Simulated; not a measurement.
# Pb_Si in SiO2 (P3_121), charge 0

How does the lattice of SiO2 (P3_121) respond to Pb_Si at charge 0, and which states lie at the filling edge? The model is a cell of 72 host atoms with 1 Si taken out and 1 Pb put in.

Main program and level: unnamed code; plane-wave PAW DFT, r2SCAN; relaxation and single points of a defect supercell.

### Step 1. The structure

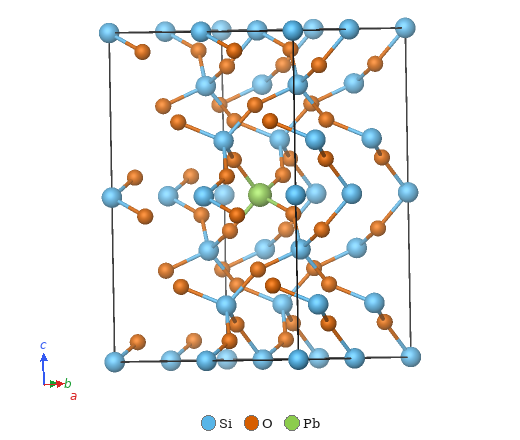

The cell as given, slightly off an axis (silicon blue, oxygen orange, lead green). Bonds to atoms that aren't drawn are left out. Some periodic images of atoms are drawn too.

The cell holds 72 atoms: 23 Si, 48 O and 1 Pb. Cell: a = 9.842 Å, b = 9.842 Å, c = 10.833 Å, α = 90.0°, β = 90.0°, γ = 120.0°. It derives from SiO2 (space group P3_121). Nearest the centre at fractional (0.266, 0.266, 0.500): Pb10 at 0.00 Å, O9 at 1.61 Å, O14 at 1.61 Å, O16 at 1.62 Å, O4 at 1.62 Å, Si30 at 3.06 Å, Si38 at 3.06 Å, Si12 at 3.06 Å.

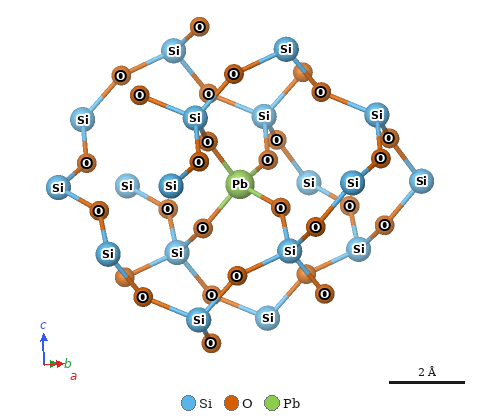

The atoms within 5 Å of the centre.

Known beforehand: the electronic dielectric constant, (2.49, 2.49, 2.52), and the static one, (4.64, 4.64, 4.86), computed on the host (DFPT, PBEsol, on the r2SCAN cell), and a cell off the functional's own equilibrium shifts the ionic part.

The cell's shortest repeat is 9.8 Å.

### Step 2. Relaxation, r2SCAN

Each atom starts 0.05 Å or so off its site in a random direction: a symmetric start keeps its symmetry, and would miss off-centre moves and Jahn–Teller distortions. Forces are taken at one point at (¼, ¼, ¼).

The input, q0.relax/input.yaml:

```yaml
crystal:
  lattice:
    - [9.84220413, 0.0, 0.0]
    - [-4.92110207, 8.52359881, 0.0]
    - [0.0, 0.0, 10.83306953]
  atoms:
    - { symbol: Si, position: [0.26551436, 0.26551436, 0.0] }
    - { symbol: Si, position: [0.0, 0.23448564, 0.33333333] }
    - { symbol: Si, position: [0.23448564, 0.0, 0.16666667] }
    - { symbol: O, position: [0.13451903, 0.2066065, 0.39229212] }
    - { symbol: O, position: [0.2933935, 0.42791253, 0.05895878] }
    - { symbol: O, position: [0.07208747, 0.36548097, 0.22562545] }
    - { symbol: O, position: [0.2066065, 0.13451903, 0.10770788] }
    - { symbol: O, position: [0.36548097, 0.07208747, 0.27437455] }
    - { symbol: O, position: [0.42791253, 0.2933935, 0.44104122] }
    - { symbol: Pb, position: [0.26551436, 0.26551436, 0.5] }
    - { symbol: Si, position: [0.0, 0.23448564, 0.83333333] }
    - { symbol: Si, position: [0.23448564, 0.0, 0.66666667] }
    - { symbol: O, position: [0.13451903, 0.2066065, 0.89229212] }
    - { symbol: O, position: [0.2933935, 0.42791253, 0.55895878] }
    - { symbol: O, position: [0.07208747, 0.36548097, 0.72562545] }
    - { symbol: O, position: [0.2066065, 0.13451903, 0.60770788] }
    - { symbol: O, position: [0.36548097, 0.07208747, 0.77437455] }
    - { symbol: O, position: [0.42791253, 0.2933935, 0.94104122] }
    - { symbol: Si, position: [0.26551436, 0.76551436, 0.0] }
    - { symbol: Si, position: [0.0, 0.73448564, 0.33333333] }
    - { symbol: Si, position: [0.23448564, 0.5, 0.16666667] }
    - { symbol: O, position: [0.13451903, 0.7066065, 0.39229212] }
    - { symbol: O, position: [0.2933935, 0.92791253, 0.05895878] }
    - { symbol: O, position: [0.07208747, 0.86548097, 0.22562545] }
    - { symbol: O, position: [0.2066065, 0.63451903, 0.10770788] }
    - { symbol: O, position: [0.36548097, 0.57208747, 0.27437455] }
    - { symbol: O, position: [0.42791253, 0.7933935, 0.44104122] }
    - { symbol: Si, position: [0.26551436, 0.76551436, 0.5] }
    - { symbol: Si, position: [0.0, 0.73448564, 0.83333333] }
    - { symbol: Si, position: [0.23448564, 0.5, 0.66666667] }
    - { symbol: O, position: [0.13451903, 0.7066065, 0.89229212] }
    - { symbol: O, position: [0.2933935, 0.92791253, 0.55895878] }
    - { symbol: O, position: [0.07208747, 0.86548097, 0.72562545] }
    - { symbol: O, position: [0.2066065, 0.63451903, 0.60770788] }
    - { symbol: O, position: [0.36548097, 0.57208747, 0.77437455] }
    - { symbol: O, position: [0.42791253, 0.7933935, 0.94104122] }
    - { symbol: Si, position: [0.76551436, 0.26551436, 0.0] }
    - { symbol: Si, position: [0.5, 0.23448564, 0.33333333] }
    - { symbol: Si, position: [0.73448564, 0.0, 0.16666667] }
    - { symbol: O, position: [0.63451903, 0.2066065, 0.39229212] }
    - { symbol: O, position: [0.7933935, 0.42791253, 0.05895878] }
    - { symbol: O, position: [0.57208747, 0.36548097, 0.22562545] }
    - { symbol: O, position: [0.7066065, 0.13451903, 0.10770788] }
    - { symbol: O, position: [0.86548097, 0.07208747, 0.27437455] }
    - { symbol: O, position: [0.92791253, 0.2933935, 0.44104122] }
    - { symbol: Si, position: [0.76551436, 0.26551436, 0.5] }
    - { symbol: Si, position: [0.5, 0.23448564, 0.83333333] }
    - { symbol: Si, position: [0.73448564, 0.0, 0.66666667] }
    - { symbol: O, position: [0.63451903, 0.2066065, 0.89229212] }
    - { symbol: O, position: [0.7933935, 0.42791253, 0.55895878] }
    - { symbol: O, position: [0.57208747, 0.36548097, 0.72562545] }
    - { symbol: O, position: [0.7066065, 0.13451903, 0.60770788] }
    - { symbol: O, position: [0.86548097, 0.07208747, 0.77437455] }
    - { symbol: O, position: [0.92791253, 0.2933935, 0.94104122] }
    - { symbol: Si, position: [0.76551436, 0.76551436, 0.0] }
    - { symbol: Si, position: [0.5, 0.73448564, 0.33333333] }
    - { symbol: Si, position: [0.73448564, 0.5, 0.16666667] }
    - { symbol: O, position: [0.63451903, 0.7066065, 0.39229212] }
    - { symbol: O, position: [0.7933935, 0.92791253, 0.05895878] }
    - { symbol: O, position: [0.57208747, 0.86548097, 0.22562545] }
    - { symbol: O, position: [0.7066065, 0.63451903, 0.10770788] }
    - { symbol: O, position: [0.86548097, 0.57208747, 0.27437455] }
    - { symbol: O, position: [0.92791253, 0.7933935, 0.44104122] }
    - { symbol: Si, position: [0.76551436, 0.76551436, 0.5] }
    - { symbol: Si, position: [0.5, 0.73448564, 0.83333333] }
    - { symbol: Si, position: [0.73448564, 0.5, 0.66666667] }
    - { symbol: O, position: [0.63451903, 0.7066065, 0.89229212] }
    - { symbol: O, position: [0.7933935, 0.92791253, 0.55895878] }
    - { symbol: O, position: [0.57208747, 0.86548097, 0.72562545] }
    - { symbol: O, position: [0.7066065, 0.63451903, 0.60770788] }
    - { symbol: O, position: [0.86548097, 0.57208747, 0.77437455] }
    - { symbol: O, position: [0.92791253, 0.7933935, 0.94104122] }
  host:
    repeats: [2, 2, 2]
    atoms:
      - { symbol: Si, position: [0.53102872, 0.53102872, 0.0] }
      - { symbol: Si, position: [0.0, 0.46897128, 0.66666667] }
      # ... 7 more atoms of the perfect host
basis:
  ecutwfc: 500
  xc_grid: 2
hamiltonian:
  xc: r2scan
  pseudopotentials: { kind: paw, paw: { folder: soft_1 } }
kpoints:
  mp_grid: { grid: [1, 1, 1], shift: [0.25, 0.25, 0.25] }
scf:
  occupations: { method: fixed }
  max_iter: 60
output:
  forces: true
  charged_corrections:
    epsilon: [2.49, 2.49, 2.52]
    static_epsilon: [4.64, 4.64, 4.86]
    defect_position: [0.265514, 0.265514, 0.5]
relax:
  f_tol: 0.02
  max_steps: 80
  random_displacement: { amplitude: 0.05, seed: 9823 }
checkpoint:
  write: "../q0.relax.run"
  compress: false
  write_wavefunctions: true
  write_every: 100000
```

Started as:

```console
$ dft run input.yaml --threads 4 --pin off --max-ram 15073MiB --backend cpu --events-out ev --progress --plain --runs-dir out
```

Numbers of over 12 decimals in the logs are rounded to 6 here.

The log of the run:

```text
[... repeated set-up lines and file paths are left out, and long positions are rounded to six places ...]
Engine: dft, aarch64-unknown-linux-gnu
Pseudopotentials: kind: paw
Pseudopotential: Si, paw, valence charge 4, recommended cutoff 500 eV (meta_gga), soft_1/Si.paw
Pseudopotential: O, paw, valence charge 6, recommended cutoff 500 eV (meta_gga), soft_1/O.paw
Pseudopotential: Pb, paw, valence charge 14, recommended cutoff 500 eV (meta_gga), soft_1/Pb.paw
Functional definition: r2SCAN
  parameter k0 = 0.174
  parameter k1 = 0.065
  parameter a1 = 4.9479
  exchange = r2scan_x(k0 = k0, k1 = k1, a1 = a1)
  correlation = r2scan_c
Crystal: 72 atoms, lattice volume = 908.797 Å³
Basis set: ecut = 500 eV, 23025 PW (Γ), exchange–correlation on 144×144×160 points (8 copies of the dense FFT grid, shifted against one another)
Bands: 269, of which v1, the nominal top of the filled ones, is band 197 counted from 1 (196 counted from 0)
Symmetry: 1 space group operations
k-points: 1
Non-local potential: Si, projectors of the file, l = 0: 2, l = 1: 2, l = 2: 1
Non-local potential: O, projectors of the file, l = 0: 2, l = 1: 2, l = 2: 1
Non-local potential: Pb, projectors of the file, l = 0: 2, l = 1: 2, l = 2: 2, l = 3: 1
PAW form: soft (Blöchl's): semilocal exchange-correlation on the pseudo side does not see the compensation charge
PAW frozen core: Si, regenerated for the run's functional (the file was generated under x = pbe(κ = 0.804, μ = 0.219515), c = pbe(β = 0.066725))
PAW frozen core: O, regenerated for the run's functional (the file was generated under x = pbe(κ = 0.804, μ = 0.219515), c = pbe(β = 0.066725))
PAW frozen core: Pb, regenerated for the run's functional (the file was generated under x = pbe(κ = 0.804, μ = 0.219515), c = pbe(β = 0.066725))
PAW one-centre angular grid: Si, 302 points (default); XC on 160 Gauss nodes
PAW one-centre angular grid: O, 302 points (default); XC on 160 Gauss nodes
PAW one-centre angular grid: Pb, 590 points (default); XC on 160 Gauss nodes
Initial density: superposition of atomic densities (chi_scale 0.1, normalization cell, long waves kept (reshape's long-wave potential 0.14 eV rms))
Initial wavefunctions: pseudopotential atomic-orbital guess
Functional: x = r2scan, c = r2scan; τ floored in thin density (d = 2e-4 eV/Å³)
SCF iter   1: F=—  HF=-54011.151972 eV  |F-HF|=—  |Δ(HF+E_count)|=         —  Δρ=1.34e-1  dr2=1.49e2  dr2_τ=1.76e1  ethr=3.10e-3  ⟨swp⟩=5.0  Hψ=1011  notcnv=0  defer=70
preconditioner: auto → Resta (q_TF=auto, 2.374 Å⁻¹)  ε∞=2.6  [insulator: Δε(μ)=7.662 eV  Ē_g=19.534 eV  n_scr=212 (ndim 8)  ℏωp=24.4 eV  f_vac=0.004  ε∞_Penn≈2.6]
SCF iter   2: F=—  HF=-53976.298289 eV  |F-HF|=—  |Δ(HF+E_count)|=    3.49e1  Δρ=4.47e-2  dr2=9.15e0  dr2_τ=2.99e0  ethr=3.10e-3  ⟨swp⟩=4.0  Hψ=632  notcnv=0  defer=70
SCF iter   3: F=—  HF=-53979.307351 eV  |F-HF|=—  |Δ(HF+E_count)|=    3.01e0  Δρ=2.19e-2  dr2=2.44e0  dr2_τ=1.68e-1  ethr=2.32e-3  ⟨swp⟩=3.0  Hψ=430  notcnv=0  defer=70
SCF iter   4: F=—  HF=-53979.788623 eV  |F-HF|=—  |Δ(HF+E_count)|=   4.81e-1  Δρ=3.02e-3  dr2=4.99e-2  dr2_τ=7.16e-3  ethr=6.18e-4  ⟨swp⟩=3.0  Hψ=405  notcnv=0  defer=70
SCF iter   5: F=—  HF=-53979.794681 eV  |F-HF|=—  |Δ(HF+E_count)|=   6.06e-3  Δρ=1.37e-3  dr2=1.20e-2  dr2_τ=1.64e-3  ethr=1.27e-5  ⟨swp⟩=4.0  Hψ=580  notcnv=0  defer=70
SCF iter   6: F=—  HF=-53979.793988 eV  |F-HF|=—  |Δ(HF+E_count)|=   6.93e-4  Δρ=2.93e-4  dr2=7.30e-4  dr2_τ=5.44e-5  ethr=3.03e-6  ⟨swp⟩=3.0  Hψ=499  notcnv=0  defer=70
SCF iter   7: F=—  HF=-53979.794835 eV  |F-HF|=—  |Δ(HF+E_count)|=   8.47e-4  Δρ=1.37e-4  dr2=1.28e-4  dr2_τ=1.20e-5  ethr=1.85e-7  ⟨swp⟩=3.0  Hψ=502  notcnv=0  defer=70
SCF iter   8: F=—  HF=-53979.794827 eV  |F-HF|=—  |Δ(HF+E_count)|=   7.40e-6  Δρ=4.12e-5  dr2=1.26e-5  dr2_τ=1.13e-6  ethr=3.25e-8  ⟨swp⟩=2.0  Hψ=400  notcnv=0  defer=70
SCF iter   9: F=-53979.794828 eV  HF=-53979.794828 eV  |F-HF|=2.64e-7  |Δ(HF+E_count)|=   2.45e-7  Δρ=1.10e-5  dr2=7.64e-7  dr2_τ=9.28e-8  ethr=2.54e-9  ⟨swp⟩=7.0  Hψ=1113  notcnv=0
SCF 1 converged in 9 iterations: F = -53979.794828 eV  dr2 = 7.64e-7
  greatest PAW one-centre occupation: 0.989 electrons in one spin orbital (limit 2), on the Pb atom at site 9 (counted from 0), in its partial waves of l = 2
relax step   1: F+E_penalty+E_count = -53979.79482785 eV  Δ(F+E_penalty+E_count) = +0.000e0 eV  max|allowed force component| = 2.597e1 eV/Å  Δτ_max = 0.0000 Å  (9 SCF iters, dr2 threshold 1.00e-5 eV, accepted)
[... the SCF cycles and remarks between the steps are left out from here to the last step ...]
relax step   2: F+E_penalty+E_count = -53993.43784195 eV  Δ(F+E_penalty+E_count) = -1.364e1 eV  max|allowed force component| = 6.103e0 eV/Å  Δτ_max = 0.1969 Å  (6 SCF iters, dr2 threshold 1.00e-4 eV, accepted)
relax step   3: F+E_penalty+E_count = -53996.86433143 eV  Δ(F+E_penalty+E_count) = -3.426e0 eV  max|allowed force component| = 3.475e0 eV/Å  Δτ_max = 0.2000 Å  (6 SCF iters, dr2 threshold 1.00e-4 eV, accepted)
relax step   4: F+E_penalty+E_count = -53998.07128142 eV  Δ(F+E_penalty+E_count) = -1.207e0 eV  max|allowed force component| = 7.917e-1 eV/Å  Δτ_max = 0.1994 Å  (6 SCF iters, dr2 threshold 1.00e-4 eV, accepted)
relax step   5: F+E_penalty+E_count = -53998.22817587 eV  Δ(F+E_penalty+E_count) = -1.569e-1 eV  max|allowed force component| = 1.382e-1 eV/Å  Δτ_max = 0.1135 Å  (7 SCF iters, dr2 threshold 3.92e-5 eV, accepted)
relax step   6: F+E_penalty+E_count = -53998.24581802 eV  Δ(F+E_penalty+E_count) = -1.764e-2 eV  max|allowed force component| = 7.699e-2 eV/Å  Δτ_max = 0.1694 Å  (9 SCF iters, dr2 threshold 1.19e-6 eV, accepted)
relax step   7: F+E_penalty+E_count = -53998.25156009 eV  Δ(F+E_penalty+E_count) = -5.742e-3 eV  max|allowed force component| = 2.746e-2 eV/Å  Δτ_max = 0.0469 Å  (9 SCF iters, accepted)
SCF iter   1: F=—  HF=-53998.250513 eV  |F-HF|=—  |Δ(HF+E_count)|=         —  Δρ=4.12e-4  dr2=1.01e-3  dr2_τ=1.30e-2  ethr=2.55e-6  ⟨swp⟩=5.0  Hψ=536  notcnv=0  defer=70
SCF iter   2: F=—  HF=-53998.251232 eV  |F-HF|=—  |Δ(HF+E_count)|=   7.19e-4  Δρ=2.43e-4  dr2=3.84e-4  dr2_τ=1.78e-5  ethr=2.57e-7  ⟨swp⟩=2.0  Hψ=469  notcnv=0  defer=70
SCF iter   3: F=—  HF=-53998.251199 eV  |F-HF|=—  |Δ(HF+E_count)|=   3.26e-5  Δρ=1.49e-4  dr2=1.50e-4  dr2_τ=2.20e-5  ethr=9.76e-8  ⟨swp⟩=2.0  Hψ=388  notcnv=0  defer=68
SCF iter   4: F=—  HF=-53998.251170 eV  |F-HF|=—  |Δ(HF+E_count)|=   2.92e-5  Δρ=3.93e-5  dr2=7.12e-6  dr2_τ=9.96e-7  ethr=3.81e-8  ⟨swp⟩=2.0  Hψ=375  notcnv=0  defer=68
SCF iter   5: F=—  HF=-53998.251906 eV  |F-HF|=—  |Δ(HF+E_count)|=   7.36e-4  Δρ=1.18e-5  dr2=7.91e-7  dr2_τ=7.49e-8  ethr=1.81e-9  ⟨swp⟩=2.0  Hψ=351  notcnv=0  defer=68
SCF iter   6: F=—  HF=-53998.251906 eV  |F-HF|=—  |Δ(HF+E_count)|=   5.38e-7  Δρ=5.37e-6  dr2=2.04e-7  dr2_τ=2.36e-8  ethr=2.01e-10  ⟨swp⟩=2.0  Hψ=397  notcnv=0  defer=68
SCF iter   7: F=-53998.251906 eV  HF=-53998.251906 eV  |F-HF|=4.26e-9  |Δ(HF+E_count)|=   4.33e-8  Δρ=1.62e-6  dr2=1.88e-8  dr2_τ=1.46e-9  ethr=2.54e-11  ⟨swp⟩=5.0  Hψ=815  notcnv=0
SCF 8 converged in 7 iterations: F = -53998.251906 eV  dr2 = 1.88e-8
relax step   8: F+E_penalty+E_count = -53998.25190631 eV  Δ(F+E_penalty+E_count) = -3.462e-4 eV  max|allowed force component| = 4.662e-3 eV/Å  Δτ_max = 0.0085 Å  (7 SCF iters, accepted)
NSCF: frozen V_eff on 1 k-points
the band table was solved once a step of the walk had ended and its energy, with any forces and stress, was formed, with the checks that follow a solve (1465 applications of the Hamiltonian). They found nothing against the state; [...]
iter 1 solved again at ethr=4.77e-12 eV; its pass at ethr=3.10e-3 eV (dr2=1.88e-8 eV) is discarded
SCF iter   1: F=—  HF=-53998.251906 eV  |F-HF|=—  |Δ(HF+E_count)|=         —  Δρ=1.61e-6  dr2=1.88e-8  dr2_τ=1.46e-9  ethr=4.77e-12  ⟨swp⟩=1.0  Hψ=749  notcnv=0
SCF iter   2: F=-53998.251906 eV  HF=-53998.251906 eV  |F-HF|=1.05e-9  |Δ(HF+E_count)|=  2.40e-10  Δρ=7.49e-7  dr2=4.47e-9  dr2_τ=3.03e-10  ethr=4.77e-12  ⟨swp⟩=3.0  Hψ=644  notcnv=0
SCF 9 converged in 2 iterations: F = -53998.251906 eV  dr2 = 4.47e-9
NSCF: frozen V_eff on 1 k-points
the band table was solved once a step of the walk had ended and its energy, with any forces and stress, was formed, with the checks that follow a solve (941 applications of the Hamiltonian). They found nothing against the state; [...]
SCF converged after 2 iterations
Free energy (F): -53998.251906 eV
Harris-Foulkes:  -53998.251906 eV  (|F-HF|=1.05e-9)
Internal energy: -53998.251906 eV  (E = F + TS)
E sigma→0 (E₀):  -53998.251906 eV
Fermi energy:    2.294012 eV
--- Per-component energies (eV) ---
  E_band       = -1938.975374
  E_kinetic    = 9645.723849
  E_local      = -24415.541281  (includes V_loc(G=0)·N_el)
  E_nonlocal   = 3285.355589
  E_hartree    = 9013.935459
  E_xc         = -4854.464071
  E_vxc        = -6311.863876  (∫ρ·V_xc dr)
  E_paw        = -30319.868552  (= ΣΔE_a)
  E_vpaw       = -2566.859761  (= ΣTr[D̂ρ^β])
  E_aug_tail   = 0.013498  (compensation charges beyond the density's cutoff)
  E_vtau       = 396.325783  (kinetic-family band-sum trace: ∫τ·v_τ [+ j·A + Jᵃ·Aᵃ] dr)
  E_ewald      = -16351.080564
  E_core_change = -2.325833  (= ΣΔE_core)
  E_smearing   = -0.000000  (= −TS)
  E_closure    = -0.000000  (closes the sum)
  Σ components = -53998.251906   (vs F -53998.251906, Δ=0.00e0)
--- Forces (eV/Å), atoms counted from 1 ---
  atom   1  Si    -0.00055625     0.00019537    -0.00011998
  atom   2  Si    -0.00378950     0.00043102     0.00122867
  [... 1 atom left out ...]
  atom   4  O      0.00301950     0.00053197     0.00058015
  [... 4 atoms left out ...]
  atom   9  O      0.00142407    -0.00071078    -0.00150692
  atom  10  Pb    -0.00319873    -0.00440239     0.00154610
  [... 1 atom left out ...]
  atom  12  Si    -0.00084647    -0.00358633     0.00119340
  [... 1 atom left out ...]
  atom  14  O     -0.00212579     0.00063459     0.00257179
  [... 1 atom left out ...]
  atom  16  O      0.00072563     0.00390237    -0.00090151
  [... 13 atoms left out ...]
  atom  30  Si     0.00198010    -0.00134119    -0.00468982
  [... 1 atom left out ...]
  atom  32  O      0.00146542     0.00000714    -0.00260984
  [... 5 atoms left out ...]
  atom  38  Si    -0.00015242     0.00044263     0.00105012
  [... 34 atoms left out ...]
  max |Σ_I F_I| component: 2.31e-4 eV/Å
--- Band table (eV) ---
  k-point 0: bands = ["-17.8844", "-17.7584", "-17.6982", "-17.6641", [... 261 left out ...] "15.0752", "15.1183", "15.1826", "15.2641"]
--- Relaxed structure (8 steps of the walk, 8 accepted, 0 SCFs on fresh bases) ---
  F+E_penalty+E_count = -53998.25190631 eV   max|allowed force component| = 4.662e-3 eV/Å
  atoms:
    - { symbol: Si, position: [0.272461, 0.272461, -3.7715487205868355e-5] }
    - { symbol: Si, position: [-0.003308, 0.225215, 0.321878] }
    [... 1 atom left out ...]
    - { symbol: O, position: [0.131807, 0.184157, 0.355863] }
    [... 4 atoms left out ...]
    - { symbol: O, position: [0.489567, 0.310151, 0.446492] }
    - { symbol: Pb, position: [0.281130, 0.281182, 0.499922] }
    [... 1 atom left out ...]
    - { symbol: Si, position: [0.225143, -0.003302, 0.677962] }
    [... 1 atom left out ...]
    - { symbol: O, position: [0.310232, 0.489596, 0.553562] }
    [... 1 atom left out ...]
    - { symbol: O, position: [0.183986, 0.131719, 0.643898] }
    [... 13 atoms left out ...]
    - { symbol: Si, position: [0.231156, 0.522721, 0.672105] }
    [... 1 atom left out ...]
    - { symbol: O, position: [0.285025, 0.944831, 0.555901] }
    [... 5 atoms left out ...]
    - { symbol: Si, position: [0.522732, 0.231202, 0.327893] }
    [... 34 atoms left out ...]
```

The job ended after 3.3 min (4 threads of Arm Neoverse V1, shared host; peak memory 2.2 GiB; 12 min of CPU time).

(Continued in part 2 of 2.)

[Logs are printed without paths, hosts, clocks, repeated set-up lines and the standing remarks that a program may print on its own settings, such as how far it seeks lower states.]

[Hosts, paths, dates, database ids (printed as entryN), source tags and the programs' standing remarks are cut or masked in the printed files.]

[A defect's name tells the site on which it was built; relaxed atoms can leave that site.]

[For some hosts the program warned that the k-mesh of the response run may be too coarse for force constants and the static dielectric constant; such warnings are not shown here.]
